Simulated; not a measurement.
# C₂H₃Cl₂NSi: single points with varied inputs

How do the results and run time of C₂H₃Cl₂NSi respond when the settings are drawn wide?

Computed with an electronic-structure code, Gaussian basis. Level: the settings change from run to run.

## 1. The relaxed structure

The structure was relaxed beforehand with PBE0-D4 in a triple-zeta def2 set.

SMILES `C[Si](Cl)(Cl)C#N`, 9 atoms, charge 0, spin multiplicity 1.

Atoms are counted from 1 here; the program's logs count them from 0.

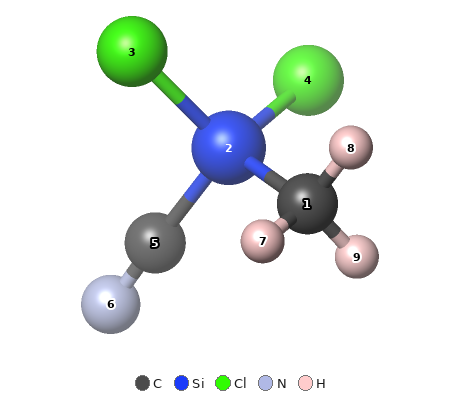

The structure; carbon dark grey, silicon blue, chlorine green, nitrogen light blue, hydrogen pink; atoms are numbered from 1 in the order of the file.

As a file:

```xyz
9
C2H3Cl2NSi
C    -0.3710   -0.8833    0.8511
Si    0.3560    0.0224   -0.5736
Cl    2.3805   -0.1462   -0.6201
Cl   -0.4270   -0.6013   -2.3420
C    -0.0190    1.8244   -0.4386
N    -0.2741    2.9407   -0.3174
H     0.0465   -0.5052    1.7868
H    -0.1489   -1.9492    0.7705
H    -1.4546   -0.7483    0.8662
```

## 2. CAM-B3LYP/def2-SVPD

This run has D3(BJ) dispersion, relativity set to scalar, high accuracy.

The input, in.yaml:

```yaml
crystal:
  periodic: [false, false, false]
  atoms:
    - {symbol: C, position_ang: [-0.370985, -0.883291, 0.851091]}
    - {symbol: Si, position_ang: [0.355976, 0.022394, -0.573600]}
    - {symbol: Cl, position_ang: [2.380508, -0.146165, -0.620100]}
    - {symbol: Cl, position_ang: [-0.426956, -0.601320, -2.342019]}
    - {symbol: C, position_ang: [-0.018958, 1.824361, -0.438588]}
    - {symbol: N, position_ang: [-0.274131, 2.940652, -0.317439]}
    - {symbol: H, position_ang: [0.046521, -0.505181, 1.786768]}
    - {symbol: H, position_ang: [-0.148928, -1.949234, 0.770507]}
    - {symbol: H, position_ang: [-1.454645, -0.748318, 0.866180]}
basis:
  gaussian: {orbitals: def2-SVPD}
hamiltonian: {xc: {name: CAM-B3LYP}, dispersion: d3bj, pseudopotentials: {relativity: scalar}}
accuracy: high
output: {forces: true}
```

The run is started by

```
$ dft run in.yaml --threads 2 --pin off --events-out ev --progress --plain --max-ram 22528MiB --backend cpu
```

Standard output (excerpt; [...] marks lines left out):

```text
Functional definition: CAM-B3LYP
  name "CAM-B3LYP"
  cite "Yanai, Tew & Handy, Chem. Phys. Lett. 393, 51 (2004) doi:10.1016/j.cplett.2004.06.011"
  cite "Iikura, Tsuneda, Yanai & Hirao, J. Chem. Phys. 115, 3540 (2001) doi:10.1063/1.1383587"
  cite "Becke, Phys. Rev. A 38, 3098 (1988) doi:10.1103/PhysRevA.38.3098"
  cite "Lee, Yang & Parr, Phys. Rev. B 37, 785 (1988) doi:10.1103/PhysRevB.37.785"
  cite "Vosko, Wilk & Nusair, Can. J. Phys. 58, 1200 (1980) doi:10.1139/p80-159"
[...]
  # Exact exchange under (alpha + beta erf(omega r))/r, Becke's under what is left of 1/r.
[...]
3135 factors; integrals over basis functions are off by at most 3.7e-9 eV
712 factors; integrals over basis functions are off by at most 2.7e-9 eV
[...]
mean field -36609.29743570 eV, -1345.3668660890 hartree, gradient 5.7e-8 eV, S^2 0.000000; 0 other end points of the search recorded, 0 dependent functions left out
[...]
reference -36609.29745728 eV, -1345.3668668818 hartree; 35, 35 occupied and 127, 127 virtual orbitals, 3135 factors
Total energy: -36609.55783429 eV, -1345.3764355606 hartree
Relativity: scalar
Atom 0 at    -0.370985    -0.883291     0.851091 Å, force     0.074521     0.053419    -0.135689 eV/Å
Atom 1 at     0.355976     0.022394    -0.573600 Å, force    -0.257635     0.092000     0.395826 eV/Å
Atom 2 at     2.380508    -0.146165    -0.620100 Å, force     0.483845    -0.051026    -0.029774 eV/Å
Atom 3 at    -0.426956    -0.601320    -2.342019 Å, force    -0.168341    -0.156747    -0.429691 eV/Å
Atom 4 at    -0.018958     1.824361    -0.438588 Å, force     0.026528    -0.054100    -0.028759 eV/Å
Atom 5 at    -0.274131     2.940652    -0.317439 Å, force    -0.056590     0.234070     0.030283 eV/Å
Atom 6 at     0.046521    -0.505181     1.786768 Å, force     0.077810     0.070070     0.187297 eV/Å
Atom 7 at    -0.148928    -1.949234     0.770507 Å, force     0.033163    -0.210583     0.001595 eV/Å
Atom 8 at    -1.454645    -0.748318     0.866180 Å, force    -0.213301     0.022897     0.008912 eV/Å
Dipole moment:    -0.060696    -0.684869     0.279929 e Å
```

Run time: 15 s. Hardware: 2 threads of AMD EPYC 7R13, shared host; peak memory 1.1 GiB.

Largest force 0.487 eV/Å, dipole 3.57 D.

## 3. RPA/pcseg-2

Options: finite nuclei.

in.yaml, as its differences from that of step 2:

```diff
@@ -13,5 +13,4 @@
 basis:
-  gaussian: {orbitals: def2-SVPD}
-hamiltonian: {xc: {name: CAM-B3LYP}, dispersion: d3bj, pseudopotentials: {relativity: scalar}}
-accuracy: high
-output: {forces: true}
+  gaussian: {orbitals: pcseg-2, nuclear_model: gaussian}
+hamiltonian: {xc: {name: HF}}
+correlation: {method: rpa}
```

Launched as before.

Standard output:

```text
Functional definition: HF
  name "HF"
  cite "Fock, Z. Phys. 61, 126 (1930) doi:10.1007/BF01340294"
  parent pbe
  exchange = exact_x
  correlation = 0
1446 factors; integrals over basis functions are off by at most 1.0e-3 eV
mean field evaluation 1: about -36460.9670 eV, gradient 3.9e1 eV
mean field evaluation 2: about -36461.2224 eV, gradient 3.9e1 eV
mean field evaluation 4: about -36465.0696 eV, gradient 6.3e0 eV
mean field evaluation 8: about -36465.1921 eV, gradient 3.4e-1 eV
mean field -36465.19264487 eV, -1340.0711127036 hartree, gradient 2.0e-6 eV, S^2 0.000000; 0 other end points of the search recorded, 0 dependent functions left out
18 core orbitals not correlated: weight in the atoms' cores, before any rotation towards them, 1.000 or more for the frozen orbitals, at most 0.000 for the correlated occupied ones
reference -36465.19264487 eV, -1340.0711127036 hartree; 17, 17 occupied and 199, 199 virtual orbitals, 1446 factors
Total energy: -36495.66244937 eV, -1341.1908573659 hartree
```

Wall time 6 s (2 threads of AMD EPYC 7R13, shared host); peak memory 0.61 GiB.

## 4. B2PLYP/def2-TZVP

Set apart from the defaults: atoms shaken by 0.03 Å.

The input, in.yaml:

```yaml
crystal:
  periodic: [false, false, false]
  atoms:
    - {symbol: C, position_ang: [-0.376901, -0.897974, 0.944774]}
    - {symbol: Si, position_ang: [0.324629, 0.014911, -0.555722]}
    - {symbol: Cl, position_ang: [2.371149, -0.110643, -0.594803]}
    - {symbol: Cl, position_ang: [-0.423919, -0.596829, -2.324833]}
    - {symbol: C, position_ang: [-0.031164, 1.843424, -0.428505]}
    - {symbol: N, position_ang: [-0.262061, 2.943251, -0.300036]}
    - {symbol: H, position_ang: [0.046614, -0.463580, 1.796378]}
    - {symbol: H, position_ang: [-0.166985, -1.993151, 0.754193]}
    - {symbol: H, position_ang: [-1.407403, -0.675579, 0.847118]}
basis:
  gaussian: {orbitals: def2-TZVP}
hamiltonian: {xc: {name: B2PLYP}}
output: {forces: true}
```

Same command.

Standard output (excerpt; [...] marks lines left out):

```text
Functional definition: B2PLYP
  name "B2PLYP"
  cite "Grimme, J. Chem. Phys. 124, 034108 (2006) doi:10.1063/1.2148954"
  cite "Becke, Phys. Rev. A 38, 3098 (1988) doi:10.1103/PhysRevA.38.3098"
  cite "Lee, Yang & Parr, Phys. Rev. B 37, 785 (1988) doi:10.1103/PhysRevB.37.785"
[...]
1391 factors; integrals over basis functions are off by at most 1.3e-3 eV
[...]
mean field -36518.95539873 eV, -1342.0468574662 hartree, gradient 9.8e-6 eV, S^2 0.000000; 0 other end points of the search recorded, 0 dependent functions left out
18 core orbitals not correlated: weight in the atoms' cores, before any rotation towards them, 1.000 or more for the frozen orbitals, at most 0.000 for the correlated occupied ones
reference -36518.95558326 eV, -1342.0468642476 hartree; 17, 17 occupied and 187, 187 virtual orbitals, 1391 factors
second order -32.74146182 eV of doubles, -0.00000000 eV of singles
[...]
Total energy: -36527.79577795 eV, -1342.3717354104 hartree
Atom 0 at    -0.376901    -0.897974     0.944774 Å, force     0.874921    -1.026587    -3.154946 eV/Å
Atom 1 at     0.324629     0.014911    -0.555722 Å, force     0.454641     0.301816     0.876381 eV/Å
Atom 2 at     2.371149    -0.110643    -0.594803 Å, force    -0.089481    -0.044484    -0.030821 eV/Å
Atom 3 at    -0.423919    -0.596829    -2.324833 Å, force    -0.225711    -0.190819    -0.273348 eV/Å
Atom 4 at    -0.031164     1.843424    -0.428505 Å, force     0.702741    -3.934891    -0.376085 eV/Å
Atom 5 at    -0.262061     2.943251    -0.300036 Å, force    -0.746526     3.571444     0.400482 eV/Å
Atom 6 at     0.046614    -0.463580     1.796378 Å, force     0.599811     0.219658     1.484387 eV/Å
Atom 7 at    -0.166985    -1.993151     0.754193 Å, force    -0.279608     1.218604     0.698994 eV/Å
Atom 8 at    -1.407403    -0.675579     0.847118 Å, force    -1.290790    -0.114741     0.374955 eV/Å
Dipole moment:    -0.097650    -0.703765     0.205254 e Å
```

It took 17 s on 2 threads of AMD EPYC 7R13, shared host; peak memory 0.77 GiB.

Largest force 4.015 eV/Å, dipole 3.55 D.

## 5. PBE/aug-pcseg-2

Options: D4 dispersion, the search for lower states set to off.

The input, in.yaml:

```yaml
crystal:
  periodic: [false, false, false]
  atoms:
    - {symbol: C, position_ang: [-0.370985, -0.883291, 0.851091]}
    - {symbol: Si, position_ang: [0.355976, 0.022394, -0.573600]}
    - {symbol: Cl, position_ang: [2.380508, -0.146165, -0.620100]}
    - {symbol: Cl, position_ang: [-0.426956, -0.601320, -2.342019]}
    - {symbol: C, position_ang: [-0.018958, 1.824361, -0.438588]}
    - {symbol: N, position_ang: [-0.274131, 2.940652, -0.317439]}
    - {symbol: H, position_ang: [0.046521, -0.505181, 1.786768]}
    - {symbol: H, position_ang: [-0.148928, -1.949234, 0.770507]}
    - {symbol: H, position_ang: [-1.454645, -0.748318, 0.866180]}
basis:
  gaussian: {orbitals: aug-pcseg-2}
hamiltonian: {xc: {name: PBE}, dispersion: d4}
scf: {lower_state_search: off}
output: {forces: true}
```

The run is started by

```
$ dft run in.yaml --threads 2 --pin off --events-out ev --progress --plain --max-ram 22528MiB --backend cuda --devices 0, --max-vram 18GiB
```

Standard output (excerpt; [...] marks lines left out):

```text
Functional definition: PBE
  name "PBE"
  cite "Perdew, Burke & Ernzerhof, Phys. Rev. Lett. 77, 3865 (1996) doi:10.1103/PhysRevLett.77.3865"
  parent pbe
[...]
1743 factors; their error is unknown
[...]
mean field -36523.26158578 eV, -1342.2051069215 hartree, gradient 6.9e-6 eV, S^2 0.000000; 0 other end points of the search recorded, 0 dependent functions left out
[...]
reference -36523.26166133 eV, -1342.2051096980 hartree; 35, 35 occupied and 322, 322 virtual orbitals, 1743 factors
Total energy: -36523.55323872 eV, -1342.2158249693 hartree
Atom 0 at    -0.370985    -0.883291     0.851091 Å, force    -0.010780    -0.010812     0.020391 eV/Å
Atom 1 at     0.355976     0.022394    -0.573600 Å, force    -0.085945     0.116775     0.109329 eV/Å
Atom 2 at     2.380508    -0.146165    -0.620100 Å, force     0.362953    -0.028815    -0.001969 eV/Å
Atom 3 at    -0.426956    -0.601320    -2.342019 Å, force    -0.146284    -0.111367    -0.314220 eV/Å
Atom 4 at    -0.018958     1.824361    -0.438588 Å, force     0.314425    -1.357242    -0.153901 eV/Å
Atom 5 at    -0.274131     2.940652    -0.317439 Å, force    -0.345013     1.505490     0.164668 eV/Å
Atom 6 at     0.046521    -0.505181     1.786768 Å, force     0.072594     0.064679     0.176049 eV/Å
Atom 7 at    -0.148928    -1.949234     0.770507 Å, force     0.038043    -0.199221    -0.009370 eV/Å
Atom 8 at    -1.454645    -0.748318     0.866180 Å, force    -0.199993     0.020513     0.009022 eV/Å
Dipole moment:    -0.046694    -0.683143     0.256648 e Å
Checks for a lower state left out: stability, starts, cluster_reference, orbital_swaps, neighbouring_geometries, increment
```

Wall time 2.3 s (1 × H100 (card shared with other runs) with 2 threads of AMD EPYC 7R13, shared host); peak host memory 0.91 GiB.

Largest force 1.553 eV/Å, dipole 3.51 D.

(Part 1 of 2 ends here.)
